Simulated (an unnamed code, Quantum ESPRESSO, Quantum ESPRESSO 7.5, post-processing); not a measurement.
## Hf(0001), 4 layers against a metal electrode

Wanted: the capacitance of Hf(0001), 4 layers by the effective screening medium.

Main program and level: Quantum ESPRESSO 7.5; plane-wave DFT, PBE, GBRV ultrasoft pseudopotentials (geometry by the unnamed code with PAW datasets; geometry under PBE).

**Measured values to reproduce.**

For Hf (polycrystalline sample, no single face), “Anisotropic work function of elemental crystals” (2019, arxiv:1902.07811) quotes earlier work: work function, loosely compared (polycrystalline sample, no single face) 3.9 eV.

Report form: the programs' logs are mostly left out.

## Step 1: The starting structure

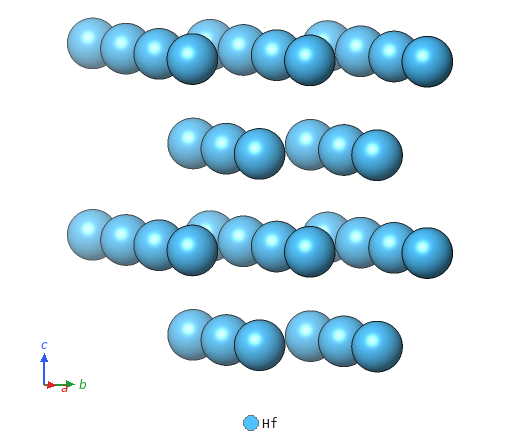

Start, viewed from the side, with the c axis up; hafnium blue. 3×2×1 cells are drawn. Some periodic images of atoms are drawn too.

The cell holds 4 atoms: 4 Hf. Cell: a = 3.200 Å, b = 3.200 Å, c = 22.594 Å, α = 90.0°, β = 90.0°, γ = 60.0°. It derives from Hf. Vacuum lies along c.

## Step 2: Relaxation with the unnamed code

The geometry comes first, from a plane-wave PAW code, so that the later runs on this slab share one structure.

The input, input.yaml:

```yaml
crystal:
  lattice:
    - [3.2, 0.0, 0.0]
    - [1.6, 2.7712812921, 0.0]
    - [0.0, 0.0, 22.5936]
  atoms:
    - { symbol: Hf, position: [0.6666666667, 0.6666666667, 0.3319524113] }
    - { symbol: Hf, position: [0.0, 0.0, 0.4439841371] }
    - { symbol: Hf, position: [0.6666666667, 0.6666666667, 0.5560158629] }
    - { symbol: Hf, position: [0.0, 0.0, 0.6680475887] }
kpoints:
  mp_grid: { grid: [12, 12, 1] }
hamiltonian:
  xc: pbe
scf:
  occupations: { method: fermi_dirac, width: 0.1 }
  convergence: { dr2_threshold: 1.0e-08 }
efield:
  axis: 3
  dipole_correction: true
  ramp_position: 0.97
  ramp_width: 0.04
relax:
  f_tol: 0.01
  constraints: [{ sites: [0, 1] }]
output:
  write_potential: true
  write_density: true
  volumetric_format: npy
```

Launch:

```console
$ dft run input.yaml --threads 4 --pin off --max-ram 8192MiB --backend cpu --events-out ev --progress --plain --runs-dir out
```

It took 30 s on 4 threads of Arm Neoverse V1, shared host; peak memory 0.66 GiB.

Relaxation path:

```csv
step,energy less that of the first step (eV),largest force component (eV/Å)
1,0.0000,0.8191
2,0.0064,1.1134
3,-0.0592,0.1717
4,-0.0611,0.0471
5,-0.0613,0.0018
```

Relaxation step 2 was tried and not accepted.

Forces are held to the 6 operations that the run works with; a distortion that breaks them can't arise in this run.

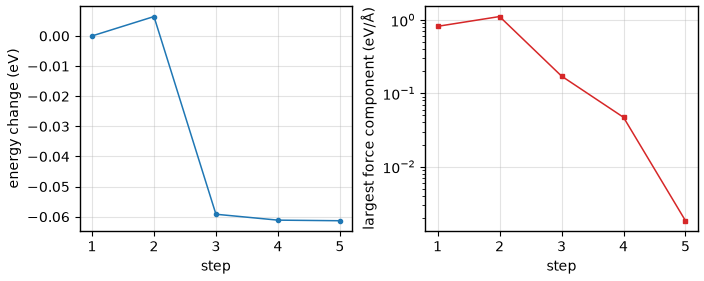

Energy and largest force along the relaxation.

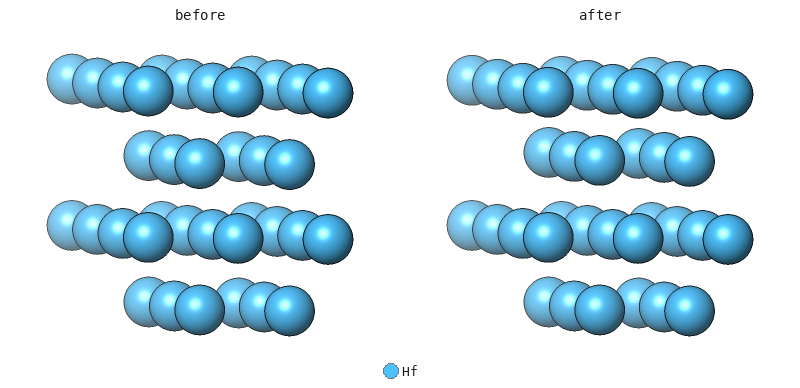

The structure before and after the relaxation, drawn at the same scale.

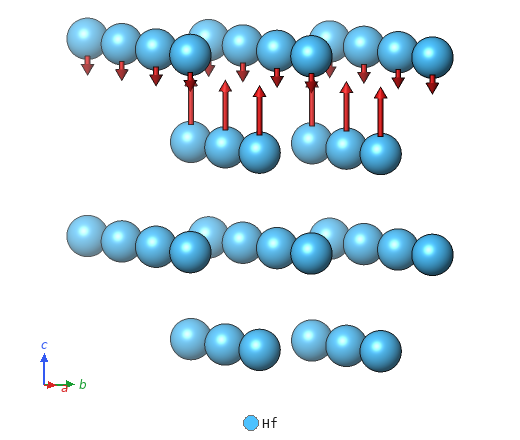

Displacements in the relaxation, exaggerated; the longest in the cell stands for 0.11 Å. 3×2×1 cells are drawn. Some periodic images of atoms are drawn too.

The atoms that moved most (Å):

```csv
atom,dx,dy,dz,length
Hf3,0.000,0.000,0.109,0.109
Hf4,0.000,0.000,-0.043,0.043
```

The relaxed structure:

```xyz
4
Lattice="3.2000 0.0000 0.0000 1.6000 2.7713 0.0000 0.0000 0.0000 22.5936" Properties=species:S:1:pos:R:3
Hf    3.2000    1.8475    7.5000
Hf    0.0000    0.0000   10.0312
Hf    3.2000    1.8475   12.6710
Hf    0.0000    0.0000   15.0504
```

The relaxation lowers the energy by 15 meV an atom. Held were the atoms numbered 1 and 2; the forces quoted are those on the free ones.

This step gave:

```
free energy                     : -62883.5679 eV
energy at zero smearing         : -62883.4700 eV
smearing term TS                : 0.1957 eV
Fermi energy                    : 6.607 eV
symmetry operations             : 6
work function of the upper face : 4.332 eV
work function of the lower face : 4.381 eV
dipole along the normal         : 0.002368 e·Å
```

## Step 3: Ground state: charge -0.0266 e

ESM with bc3 puts vacuum below and a metal electrode at the cell's upper end, z = c/2, which holds the counter charge and sets the zero of potential. tot_charge counts missing electrons, so a negative value adds electrons. The energies and forces that the log prints for charged cells are not used here.

Level of this step: plane-wave DFT, PBE, GBRV ultrasoft pseudopotentials (Quantum ESPRESSO 7.5).

The input, q0.in:

```
&control
  prefix = 'q0'
  outdir = './out'
  pseudo_dir = './pseudo'
  calculation = 'scf'
  tprnfor = .true.
/
&system
  ibrav = 0
  nat = 4
  ntyp = 1
  ecutwfc = 40
  ecutrho = 200
  occupations = 'smearing'
  smearing = 'mv'
  degauss = 0.02
  assume_isolated = 'esm'
  esm_bc = 'bc3'
  tot_charge = -0.0266
/
&electrons
  conv_thr = 1e-08
  mixing_beta = 0.4
  electron_maxstep = 120
  mixing_mode = 'local-TF'
/
ATOMIC_SPECIES
  Hf  178.4900  hf_pbe_v1.uspp.F.UPF
CELL_PARAMETERS angstrom
  3.19999999999411 0.00000000000000 0.00000000000000
  1.59999999999705 2.77128129210510 0.00000000000000
  0.00000000000000 0.00000000000000 22.59360000000000
ATOMIC_POSITIONS crystal
  Hf  0.666666666667 0.666666666667 -0.056440059061
  Hf  0.000000000000 0.000000000000 0.055591666739
  Hf  0.666666666667 0.666666666667 0.172429116563
  Hf  -0.000000000000 -0.000000000000 0.277741666596
K_POINTS automatic
  12 12 1 0 0 0
```

Launch:

```console
$ OMP_NUM_THREADS=1 mpirun -n 4 pw.x -nk 4 -in q0.in > q0.out
```

Numbers from this step:

| Property | Result |
| --- | --- |
| Fermi energy | -3.018 eV |
| slope of the potential below | -0.007546 eV/Å |
| vacuum line at the lower end of the cell, over the Fermi level | 4.513 eV |
| slope of the potential above | -0.5246 eV/Å |
| vacuum line at the upper end of the cell, over the Fermi level | 3.023 eV |

The potential energy, planar mean oscillates, so the rows of the table below give means over windows of 2.6 Å about each position, cut where the curve ends. Its maxima inside the range that stand out by 2 % of the span (Å: eV): 0.0: -0.436, 2.6: -0.0672, 5.1: -1.43, 9.0: 3.99. Its minima: -1.6: -7.85, 1.6: -7.49, 3.6: -7.43, 6.5: -7.78.

Electrostatic potential energy of an electron; zero at the Fermi level. The potential energy, planar mean by z; means over each step:

```csv
z (Å),"potential energy, planar mean (eV)"
-10.00,4.51
-7.40,4.49
-4.80,4.37
-2.20,-2.51
0.40,-4.82
3.00,-4.52
5.60,-5.42
8.20,1.87
10.80,3.51
```

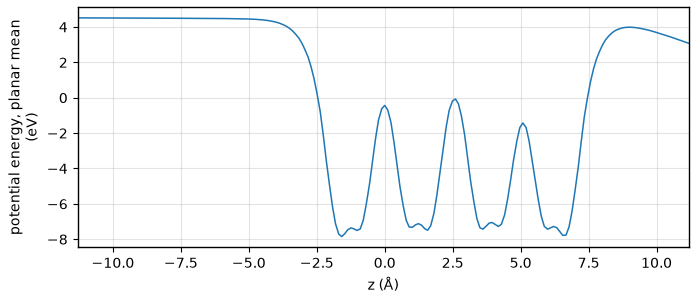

Potential energy, planar mean, plotted against z.

The run needed 57 iterations to bring the estimated error under 1e-08 Ry.

Inside the slab this potential holds the local part of the pseudopotentials, which can be repulsive at the nuclei; only its value in the vacuum has a meaning of its own.

Gauss's law asks for a slope of 180.95 q/A = -0.543 eV/Å in the gap; the run gives -0.525.

## Step 4: Self-consistent run: charge -0.0133 e

The charge is stepped; where the run before has converged, its density is the start.

q1.in is the input of step 3 with these lines changed:

```diff
@@ -1,3 +1,3 @@
 &control
-  prefix = 'q0'
+  prefix = 'q1'
   outdir = './out'
@@ -18,3 +18,3 @@
   esm_bc = 'bc3'
-  tot_charge = -0.0266
+  tot_charge = -0.0133
 /
@@ -25,2 +25,3 @@
   mixing_mode = 'local-TF'
+  startingpot = 'file'
 /
```

Launch:

```console
$ cp -r out/q0.save out/q1.save
$ OMP_NUM_THREADS=1 mpirun -n 4 pw.x -nk 4 -in q1.in > q1.out
```

Read from the output:

```
Fermi energy                                                   : -3.695 eV
slope of the potential below                                   : -0.005339 eV/Å
vacuum line at the lower end of the cell, over the Fermi level : 4.500 eV
slope of the potential above                                   : -0.2580 eV/Å
vacuum line at the upper end of the cell, over the Fermi level : 3.699 eV
```

The electrode's potential over the Fermi level goes from 3.023 to 3.699 eV, the far face's from 4.513 to 4.500 eV.

## Step 5: Self-consistent run

q2.in is the input of step 4 with these lines changed:

```diff
@@ -1,3 +1,3 @@
 &control
-  prefix = 'q1'
+  prefix = 'q2'
   outdir = './out'
@@ -18,3 +18,3 @@
   esm_bc = 'bc3'
-  tot_charge = -0.0133
+  tot_charge = 0.0
 /
```

Launch:

```console
$ cp -r out/q1.save out/q2.save
$ OMP_NUM_THREADS=1 mpirun -n 4 pw.x -nk 4 -in q2.in > q2.out
```

Read from the output:

```
Fermi energy                                                   : -4.399 eV
slope of the potential below                                   : -0.003808 eV/Å
vacuum line at the lower end of the cell, over the Fermi level : 4.480 eV
slope of the potential above                                   : 0.01031 eV/Å
vacuum line at the upper end of the cell, over the Fermi level : 4.402 eV
```

The run needed 38 iterations to bring the estimated error under 1e-08 Ry.

The electrode's potential over the Fermi level goes from 3.699 to 4.402 eV, the far face's from 4.500 to 4.480 eV.

## Step 6: Self-consistent run: charge 0.0133 e

q3.in is the input of step 5 with these lines changed:

```diff
@@ -1,3 +1,3 @@
 &control
-  prefix = 'q2'
+  prefix = 'q3'
   outdir = './out'
@@ -18,3 +18,3 @@
   esm_bc = 'bc3'
-  tot_charge = 0.0
+  tot_charge = 0.0133
 /
```

Launch:

```console
$ cp -r out/q2.save out/q3.save
$ OMP_NUM_THREADS=1 mpirun -n 4 pw.x -nk 4 -in q3.in > q3.out
```

Numbers from this step:

```
Fermi energy                                                   : -5.129 eV
vacuum line at the lower end of the cell, over the Fermi level : 4.482 eV
slope of the potential above                                   : 0.2798 eV/Å
vacuum line at the upper end of the cell, over the Fermi level : 5.132 eV
```

The electrode's potential over the Fermi level goes from 4.402 to 5.132 eV, the far face's from 4.480 to 4.482 eV.

## Step 7: SCF with pw.x: charge 0.0266 e

q4.in is the input of step 6 with these lines changed:

```diff
@@ -1,3 +1,3 @@
 &control
-  prefix = 'q3'
+  prefix = 'q4'
   outdir = './out'
@@ -18,3 +18,3 @@
   esm_bc = 'bc3'
-  tot_charge = 0.0133
+  tot_charge = 0.0266
 /
```

Launch:

```console
$ cp -r out/q3.save out/q4.save
$ OMP_NUM_THREADS=1 mpirun -n 4 pw.x -nk 4 -in q4.in > q4.out
```

Read from the output:

| Quantity | Value |
| --- | --- |
| Fermi energy | -5.882 eV |
| vacuum line at the lower end of the cell, over the Fermi level | 4.473 eV |
| slope of the potential above | 0.5501 eV/Å |
| vacuum line at the upper end of the cell, over the Fermi level | 5.885 eV |

The electrode's potential over the Fermi level goes from 5.132 to 5.885 eV, the far face's from 4.482 to 4.473 eV.

## Step 8: Self-consistent run: charge 0.0532 e

q5.in is the input of step 7 with these lines changed:

```diff
@@ -1,3 +1,3 @@
 &control
-  prefix = 'q4'
+  prefix = 'q5'
   outdir = './out'
@@ -18,3 +18,3 @@
   esm_bc = 'bc3'
-  tot_charge = 0.0266
+  tot_charge = 0.0532
 /
```

Launch:

```console
$ cp -r out/q4.save out/q5.save
$ OMP_NUM_THREADS=1 mpirun -n 4 pw.x -nk 4 -in q5.in > q5.out
```

Read from the output:

- Fermi energy: -7.452 eV
- vacuum line at the lower end of the cell, over the Fermi level: 4.460 eV
- slope of the potential above: 1.092 eV/Å
- vacuum line at the upper end of the cell, over the Fermi level: 7.455 eV

The electrode's potential over the Fermi level goes from 5.885 to 7.455 eV, the far face's from 4.473 to 4.460 eV.

Gauss's law asks for a slope of 180.95 q/A = 1.086 eV/Å in the gap; the run gives 1.092.

Each curve counts from the Fermi level of its own run.

The potential energy (potential at -0.0266 e) oscillates, so the rows of the table below give means over windows of 2.6 Å about each position, cut where the curve ends. Its maxima inside the range that stand out by 2 % of the span (Å: eV): 0.0: -0.436, 2.6: -0.0672, 5.1: -1.43, 9.0: 3.99. Its minima: -1.6: -7.85, 1.6: -7.49, 3.6: -7.43, 6.5: -7.78.

The runs together. Potential energy against z; means over each step:

```csv
z (Å),potential at -0.0266 e (eV),potential at -0.0133 e (eV),potential at 0 e (eV),potential at 0.0133 e (eV),potential at 0.0266 e (eV),potential at 0.0532 e (eV)
-10.00,4.51,4.50,4.48,4.48,4.47,4.46
-7.40,4.49,4.48,4.47,4.47,4.47,4.46
-4.80,4.37,4.37,4.36,4.37,4.36,4.35
-2.20,-2.51,-2.51,-2.52,-2.51,-2.51,-2.52
0.40,-4.82,-4.82,-4.83,-4.82,-4.82,-4.82
3.00,-4.52,-4.52,-4.52,-4.52,-4.52,-4.52
5.60,-5.42,-5.42,-5.43,-5.43,-5.43,-5.44
8.20,1.87,1.91,1.95,1.99,2.05,2.19
10.80,3.51,3.94,4.38,4.86,5.35,6.41
```

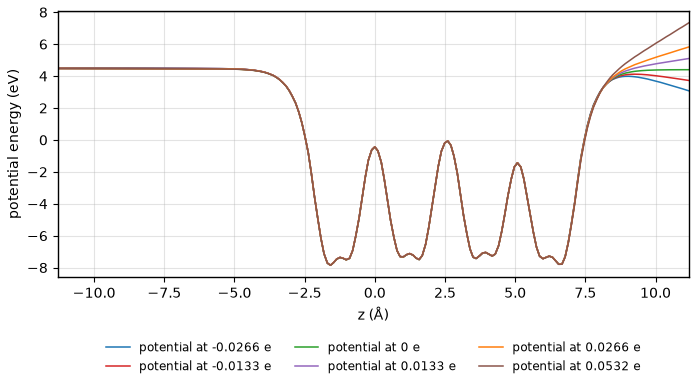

Potential energy, plotted against z.

## Step 9: Potential against charge, and the capacitance

Read from the output:

| Quantity | Value |
| --- | --- |
| mean capacitance (straight-line fit) | 3.247 μF/cm² |
| effective gap ε₀/C | 2.727 Å |

The electrode's potential less the Fermi level by charge of the slab:

| charge of the slab (1e13 e/cm²) | electrode's potential less the Fermi level (eV) |
| --- | --- |
| -3.00 | 3.02 |
| -1.50 | 3.70 |
| 0.00 | 4.40 |
| 1.50 | 5.13 |
| 3.00 | 5.88 |
| 6.00 | 7.46 |

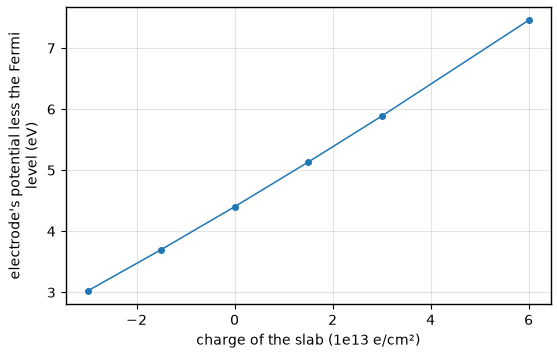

Electrode's potential less the Fermi level, plotted against charge of the slab.

The differential capacitance by charge of the slab:

```csv
charge of the slab (1e13 e/cm²),differential capacitance (μF/cm²)
-2.25,3.55
-0.75,3.42
0.75,3.29
2.25,3.19
4.50,3.06
```

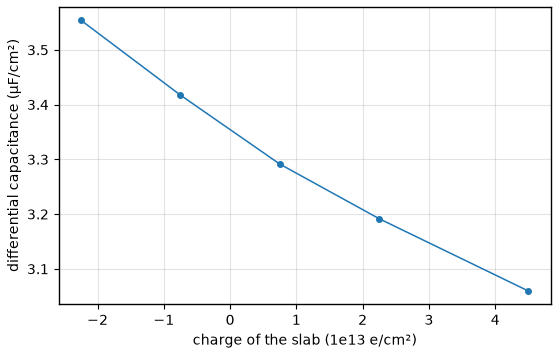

Differential capacitance against charge of the slab.

## Step 10: SCF with pw.x: constant Fermi level -4.0 eV

GC-SCF turns the question round: the Fermi level is set (gcscf_mu, against the electrode) and the charge is found.

mu0.in is the input of step 8 with these lines changed:

```diff
@@ -1,3 +1,3 @@
 &control
-  prefix = 'q5'
+  prefix = 'mu0'
   outdir = './out'
@@ -18,10 +18,14 @@
   esm_bc = 'bc3'
-  tot_charge = 0.0532
+  lgcscf = .true.
+  gcscf_mu = -4.0
+  gcscf_conv_thr = 0.001
 /
 &electrons
-  conv_thr = 1e-08
-  mixing_beta = 0.4
-  electron_maxstep = 120
-  mixing_mode = 'local-TF'
-  startingpot = 'file'
+  conv_thr = 1e-09
+  mixing_beta = 0.2
+  electron_maxstep = 160
+  mixing_mode = 'TF'
+  diagonalization = 'rmm-davidson'
+  diago_rmm_conv = .false.
+  diago_full_acc = .true.
 /
```

Launch:

```console
$ OMP_NUM_THREADS=1 mpirun -n 4 pw.x -nk 4 -in mu0.in > mu0.out
```

The run ended with an error.

(Continued in part 2 of 2.)

[Logs are printed without paths, hosts, clocks, repeated set-up lines and the standing remarks that a program may print on its own settings, such as how far it seeks lower states.]

[Hosts, paths, dates, database ids (printed as entryN), source tags and the programs' standing remarks are cut or masked in the printed files.]

[Maps of the electrostatic potential energy from the unnamed code leave out the sawtooth potential of an applied field or a dipole correction, so their vacuum need not be flat; planar profiles and work functions include it.]
